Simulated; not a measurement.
# V_Li in LiF (Fm-3m), charge 0, part 2 of 2

How does the lattice of LiF (Fm-3m) respond to V_Li at charge 0, and which states lie at the filling edge? The model is a cell of 96 host atoms with 1 Li taken out.

Plane-wave PAW DFT, PBEsol; relaxation and single points of a defect supercell.

So far: Starting point; Relaxation, PBEsol.

## 2. Relaxation, PBEsol (continued)

Level of this step: plane-wave PAW DFT, PBEsol; relaxation of all atoms of a defect supercell; PAW set soft_1.

Relaxation path:

```tsv
step	energy less that of the first step (eV)	largest force component (eV/Å)
1	0.0000	0.8207
2	-0.4975	0.3420
3	-0.8727	0.0587
4	-0.8801	0.0180
```

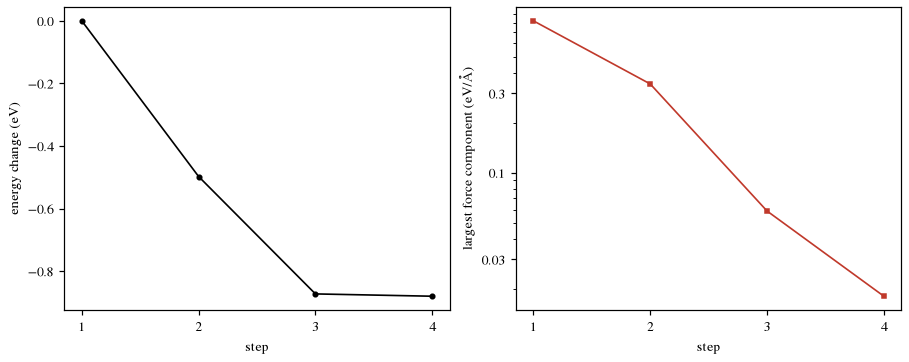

Energy and largest force along the relaxation.

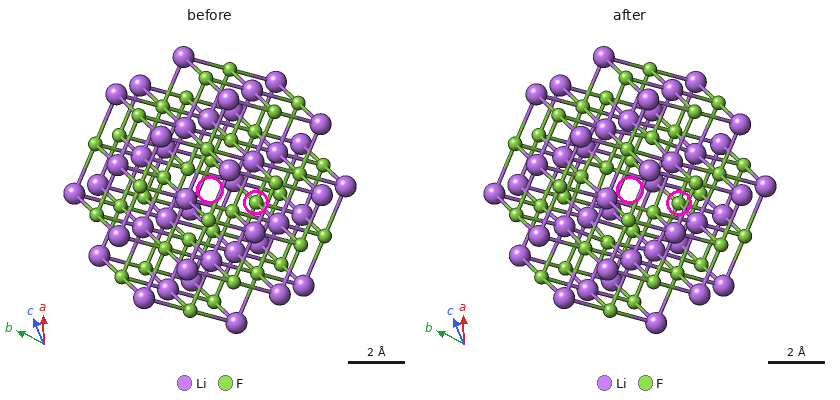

Before and after: the atoms that start within 5 Å of the centre. F76, which moves most, is ringed if it is among them. A ring with no atom in it marks the empty centre.

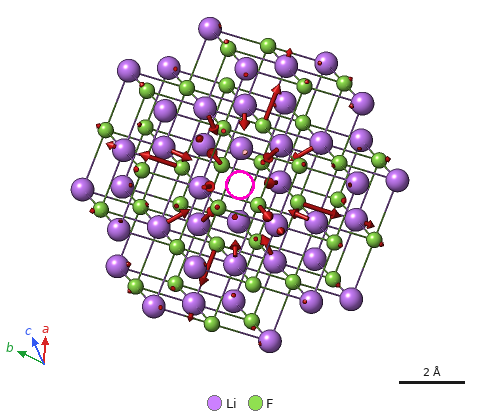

Displacements in the relaxation from the typed sites near the centre, exaggerated, the mean shift taken out; the longest in the cell stands for 0.11 Å. A ring marks the centre wherever it is empty.

The atoms that moved most (Å, from the sites as typed, ahead of the random displacement, the mean shift of all atoms taken out):

```tsv
atom	dx	dy	dz	length
F76	-0.113	-0.002	-0.002	0.113
F54	0.113	0.002	0.002	0.113
F52	0.001	-0.107	-0.002	0.107
F78	-0.001	0.107	0.001	0.107
F84	-0.001	0.002	0.106	0.106
F46	0.001	-0.001	-0.105	0.105
Li90	0.000	0.056	-0.056	0.079
Li79	0.000	-0.054	0.056	0.078
```

The largest force component ends at 0.0180 eV/Å, within the tolerance of 0.02 eV/Å. The energy fell by 0.88 eV, counted from the randomly displaced start.

The atoms nearest to the centre after the run:

```tsv
atom	distance (Å)
F84	2.108
F78	2.109
F46	2.109
F52	2.111
F54	2.115
F76	2.118
Li90	2.754
Li79	2.755
Li61	2.761
Li55	2.761
Li13	2.761
Li19	2.761
Li92	2.765
Li86	2.766
Li83	2.769
Li77	2.770
```

## 3. Single point

The relaxed structure is kept and the sampling changed to a 2×2×2 shifted mesh. This run also reports how far each state near the gap is spread, and the spin density at the nuclei.

The sampling is now a 2×2×2 shifted mesh.

Contents of q0_M1.point/input.yaml:

```yaml
crystal:
  checkpoint: "../q0_M1.relax_smeared.run"
  host: checkpoint
basis:
  ecutwfc: 420
  xc_grid: 2
hamiltonian:
  xc: pbesol
  pseudopotentials: { kind: paw, paw: { folder: soft_1 }, xc_functional: pbe }
kpoints:
  mp_grid: { grid: [2, 2, 2], shift: [0.5, 0.5, 0.5] }
magnetization:
  spin_polarized: true
  initial_magnetization: 1
  spin_locking: { lock_magnetization: hard }
scf:
  occupations: { method: fermi_dirac, width: 0.01 }
  max_iter: 100
output:
  forces: true
  eigenvalues: true
  charged_corrections:
    epsilon: 2.09
    static_epsilon: 9.46
    defect_position: [0.666667, 0.5, 0.5]
  eigenstates: { localisation: true }
  populations: true
  efg: {}
checkpoint:
  read: "../q0_M1.relax_smeared.run"
  write: "../q0_M1.point.run"
  compress: false
  write_wavefunctions: false
  write_every: 100000
```

Command:

```bash
> dft run input.yaml --threads 4 --pin off --max-ram 7536MiB --backend cpu --events-out ev --progress --plain --runs-dir out
```

Numbers of over 12 decimals in the logs are rounded to 6 here.

What it wrote:

```text
[...]
crystal.checkpoint: the structure is that of <dir>, a `relax` run, at its step 4: its result, under pbesol at a charge of 0 e; 95 atoms read, 0 with a starting moment; crystal.structure_sha256 for this input is
[...]
Crystal: 95 atoms, lattice volume = 771.801 Å³
Basis set: ecut = 420 eV, 15053 PW (Γ), exchange–correlation on 120×160×160 points (8 copies of the dense FFT grid, shifted against one another)
Bands: 334, of which v1, the nominal top of the filled ones, is band 239 counted from 1 (238 counted from 0)
Symmetry: 1 space group operations
[...]
k-points: 4 of 8 (time reversal used)
[...]
Stability of the state it starts from, as read at its close in the collinear treatment: not read negative (Ritz values of 1 − χ₀K, real part plus size of imaginary part, from 1.0 to 1.3, by its mixing steps under no symmetry); [...]
Starting moments: Σ|m| = 1 μB on 95 of 95 sites; this step starts from the density that it was given
[...]
iter 1 solved again at ethr=3.14e-6 eV; its pass at ethr=3.10e-3 eV (dr2=1.50e-2 eV) is discarded
SCF iter   1: F=—  HF=-48105.144944 eV  |F-HF|=—  |Δ(HF+E_count)|=         —  Δρ=1.96e-3 (↑3.91e-5 ↓1.96e-3)  dr2=1.48e-2  dr2_m=6.84e-3  M=1.000 μB ∫|m|=1.066 μB  β_m=0.30  ethr=3.14e-6  ⟨swp⟩=15.2  Hψ=28736  notcnv=0  defer=72
[...]
spin=Collinear: Kerker preconditioning applied to the charge; magnetization (m = ρ↑ − ρ↓) channel mixes plain (no charge-response kernel on spin).
SCF iter   2: F=—  HF=-48105.144180 eV  |F-HF|=—  |Δ(HF+E_count)|=   7.63e-4  Δρ=9.83e-4 (↑1.66e-4 ↓9.83e-4)  dr2=3.63e-3  dr2_m=1.79e-3  M=1.000 μB ∫|m|=1.065 μB  β_m=0.37  ethr=3.10e-6  ⟨swp⟩=1.4  Hψ=3093  notcnv=0  defer=116
[...]
SCF iter  20: F=-48105.145094 eV  HF=-48105.145094 eV  |F-HF|=3.54e-9  |Δ(HF+E_count)|=  4.37e-10  Δρ=3.16e-7 (↑2.18e-7 ↓3.16e-7)  dr2=5.30e-9  dr2_m=1.42e-10  M=1.000 μB ∫|m|=1.064 μB  ethr=1.62e-12  ⟨swp⟩=2.0  Hψ=3917  notcnv=0
SCF 1 converged in 20 iterations: F = -48105.145094 eV  dr2 = 5.30e-9
[...]
SCF converged after 20 iterations
[...]
Magnetization: 1.0000 μB (239.0000 up, 238.0000 down)
Absolute magnetization: 1.0640 μB (∫|ρ↑−ρ↓|, with the PAW one-centre terms)
[...]
Per-site moments (μB) at R_I (Å): [(-3.699132600030078e-6, 0.823579), (0.00576541, 0.816977), (7.40322554951816e-6, 0.821288), [... 92 left out ...]
Free energy (F): -48105.145094 eV
[...]
Internal energy: -48105.132863 eV  (E = F + TS)
E sigma→0 (E₀):  -48105.138978 eV
Entropy (-TS):   -0.012231 eV (-0.129 meV/atom)
Fermi energy:    0.912629 (↑ 5.490414, ↓ 0.912592) eV
[...]
--- Forces (eV/Å), atoms counted from 1 ---
  atom   1  Li    -0.00299022    -0.00978171    -0.00954387
  atom   2  F     -0.00496479    -0.00503331    -0.00718067
  [... 43 atoms left out ...]
  atom  46  F     -0.00205212    -0.00831977     0.00754628
  [... 5 atoms left out ...]
  atom  52  F     -0.00141709     0.00896951    -0.00517107
  [... 1 atom left out ...]
  atom  54  F     -0.02079318    -0.00084549     0.00129081
  atom  55  Li    -0.00177708     0.00054390    -0.00534128
  [... 5 atoms left out ...]
  atom  61  Li     0.00306451    -0.00073174    -0.00121556
  [... 14 atoms left out ...]
  atom  76  F      0.02097158    -0.00033690     0.00101714
  [... 1 atom left out ...]
  atom  78  F      0.00398610    -0.00905155     0.00938434
  atom  79  Li    -0.00120851     0.00468856    -0.00988299
  [... 4 atoms left out ...]
  atom  84  F      0.00340937     0.00586411    -0.00781480
  [... 5 atoms left out ...]
  atom  90  Li     0.00021299    -0.00817449     0.00824980
  [... 5 atoms left out ...]
  max |Σ_I F_I| component: 5.06e-7 eV/Å
--- PAW observables at the nuclei: V_zz in 10²¹ V/m², potentials from the cell's mean, atoms counted from 1 ---
  [... 90 lines on atoms farther from the defect left out ...]
  atom  46  F  V_zz =    +1.052141   η = 0.6588   by run symmetry: allowed
            electrostatic potential = -734.672165 V   contact ρ = 3115.471098 e/Å³   contact ρ_s (e/Å³): all electrons +0.014862, valence +0.146417
  [... 10 lines on atoms farther from the defect left out ...]
  atom  52  F  V_zz =    +0.904105   η = 0.7658   by run symmetry: allowed
[...]
atom  54  F  V_zz =    -0.668336   η = 0.8089   by run symmetry: allowed
[...]
atom  55  Li V_zz =    +0.016728   η = 0.7599   by run symmetry: allowed
[...]
atom  61  Li V_zz =    +0.017199   η = 0.7451   by run symmetry: allowed
[...]
atom  76  F  V_zz =    -0.681395   η = 0.8347   by run symmetry: allowed
[...]
atom  78  F  V_zz =    +0.943150   η = 0.7369   by run symmetry: allowed
[...]
atom  79  Li V_zz =    +0.017688   η = 0.6877   by run symmetry: allowed
[...]
atom  84  F  V_zz =    +0.902394   η = 0.7606   by run symmetry: allowed
[...]
atom  90  Li V_zz =    +0.017302   η = 0.7054   by run symmetry: allowed
[...]
--- Band table (eV; the first three rows and the last of 8) ---
[...]
[... further k-points left out ...]
--- Löwdin populations: 95 sites ---
  site symbol       q [e]    m [muB]
     0     Li      2.2211    -0.0002
     1      F      7.7154     0.0062
  [... 43 atoms left out ...]
    45      F      7.6721     0.0776
  [... 5 atoms left out ...]
    51      F      7.6748     0.0741
  [... 1 atom left out ...]
    53      F      7.6782     0.0696
    54     Li      2.2182    -0.0007
  [... 5 atoms left out ...]
    60     Li      2.2182    -0.0007
  [... 14 atoms left out ...]
    75      F      7.6779     0.0700
  [... 1 atom left out ...]
    77      F      7.6739     0.0752
    78     Li      2.2181    -0.0008
  [... 4 atoms left out ...]
    83      F      7.6746     0.0743
  [... 5 atoms left out ...]
    89     Li      2.2181    -0.0007
  [... 5 atoms left out ...]
  spilling = 0.005793 (of n_electrons = 477.000000)
```

Elapsed: 4.6 min, on 4 threads of Arm Neoverse V2, shared host; peak memory 5 GiB.

Reading the cycles: dr2 is the Hartree energy of the density residual (eV), the measure of convergence; HF is the Harris–Foulkes estimate of the energy, which meets the free energy F at convergence.

Under PBEsol at a 2×2×2 shifted mesh the largest force component on this structure is 0.02 eV/Å.

States next to the filling edge at the first k-point, on the run's own zero (eigenstates.tsv). The participation number counts the atoms that a state is spread over, of 95; bands count from 0.

```tsv
spin	band	energy (eV)	occupation	participation	largest share on	share
down	233	0.801	1.00	26.3	F84	0.07
down	234	0.811	1.00	42.4	F64	0.04
down	235	0.878	0.97	17.4	F54	0.15
down	236	0.907	0.64	23.3	F76	0.11
down	237	0.909	0.58	17.9	F46	0.12
down	238	0.921	0.31	31.4	F46	0.07
down	239	10.124	0.00	94.8	Li1	0.01
down	240	11.072	0.00	94.6	Li43	0.01
down	241	11.306	0.00	81.2	F54	0.02
down	242	11.319	0.00	79.4	Li49	0.02
down	243	11.454	0.00	81.0	F95	0.02
up	233	0.745	1.00	37.2	F54	0.07
up	234	0.771	1.00	42.7	F84	0.03
up	235	0.788	1.00	33.0	F76	0.09
up	236	0.817	1.00	41.8	F52	0.05
up	237	0.832	1.00	42.4	F54	0.05
up	238	0.852	1.00	45.3	F84	0.04
up	239	10.119	0.00	94.8	Li1	0.01
up	240	11.066	0.00	94.7	Li43	0.01
up	241	11.297	0.00	80.6	F54	0.02
up	242	11.313	0.00	79.6	Li49	0.02
up	243	11.447	0.00	81.1	F95	0.02
```

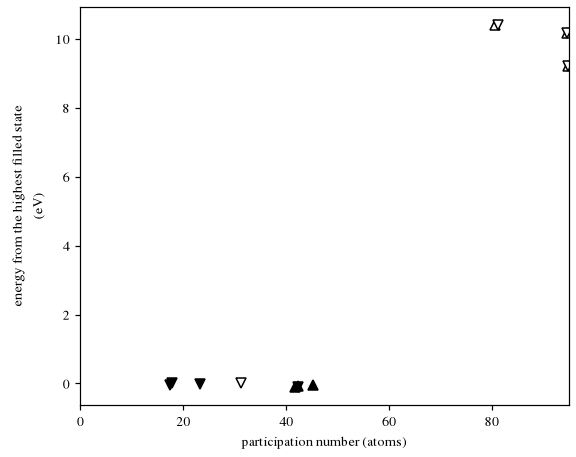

States next to the filling edge at the first k-point: energy against spread. Filled marks are occupied, open marks empty; triangles up and down are the spins.

Löwdin populations of the atoms near the centre, and their excess over far atoms of the same element, which can also hold differences between inequivalent host sites (the log counts sites from 0):

```tsv
atom	distance from the centre (Å)	electrons	excess
F84	2.11	7.675	-0.038
F78	2.11	7.674	-0.039
F46	2.11	7.672	-0.041
F52	2.11	7.675	-0.038
F54	2.11	7.678	-0.035
F76	2.12	7.678	-0.035
Li90	2.75	2.218	-0.003
Li79	2.75	2.218	-0.003
```

The largest moments in the atoms' spheres: F46 0.07, F78 0.07, F84 0.07, F52 0.07, F76 0.06, F54 0.06 μB.

Contact couplings A = (2/3) μ0 ge μB gN μN ρs / (2S h), for each element's most abundant magnetic isotope:

```tsv
atom	isotope	distance from the centre (Å)	contact spin density (e/Å³)	A (MHz)
F46	19F	2.11	0.0149	9.3
F78	19F	2.11	0.0143	8.9
F84	19F	2.11	0.0142	8.8
F52	19F	2.11	0.0141	8.8
F76	19F	2.12	0.0135	8.4
F54	19F	2.11	0.0134	8.4
F14	19F	4.48	0.00392	2.4
F20	19F	4.48	0.00381	2.4
F40	19F	4.49	0.00360	2.2
F58	19F	4.49	0.00347	2.2
```

## 4. What came out

| Quantity | Value |
| --- | --- |
| charge | 0 |
| total moment | 1.00 μB, locked in the input |
| energy gained in the first finished relaxation of this state as set up | 0.88 eV, from the randomly displaced start |
| largest displacement from the ideal sites | 0.11 Å |
| atoms nearest to the centre | F 2.11, F 2.11, F 2.11, F 2.11, F 2.11, F 2.12 Å |
| states at the filling edge | filled in part |
| largest moment in an atom's sphere | 0.07 μB on F46; 4 others come within a tenth of that |

**Reading.** At charge 0 the cell relaxes by 0.88 eV from its start (a figure that depends in part on that start) in its first finished relaxation; after the last one (PBEsol) atoms stand up to 0.11 Å from the ideal sites. place-levels (PBEsol) holds charge 0 at 1 μB, and puts (+1/0) at 0.00 eV (with band filling) and (0/−1) at 0.29 eV above the valence top, with a gap of 9.06 eV. The energy fell by 0.880 eV from the randomly displaced start; against the sites as typed, F76 ends farthest off, by 0.11 Å, once the mean shift is taken out. Under PBEsol at a 2×2×2 shifted mesh, some levels at the filling edge are filled in part, under a smearing of 0.01 eV. Fixed occupations did not converge here, and a width of 0.01 eV did. Limits: the images are only 8.5 Å apart; PBEsol makes the gap too small and tends to spread out bound carriers.

[Logs are printed without paths, hosts, clocks, repeated set-up lines and the standing remarks that a program may print on its own settings, such as how far it seeks lower states.]

[Hosts, paths, dates, database ids (printed as entryN), source tags and the programs' standing remarks are cut or masked in the printed files.]

[A defect's name tells the site on which it was built; relaxed atoms can leave that site.]

[For some hosts the program warned that the k-mesh of the response run may be too coarse for force constants and the static dielectric constant; such warnings are not shown here.]
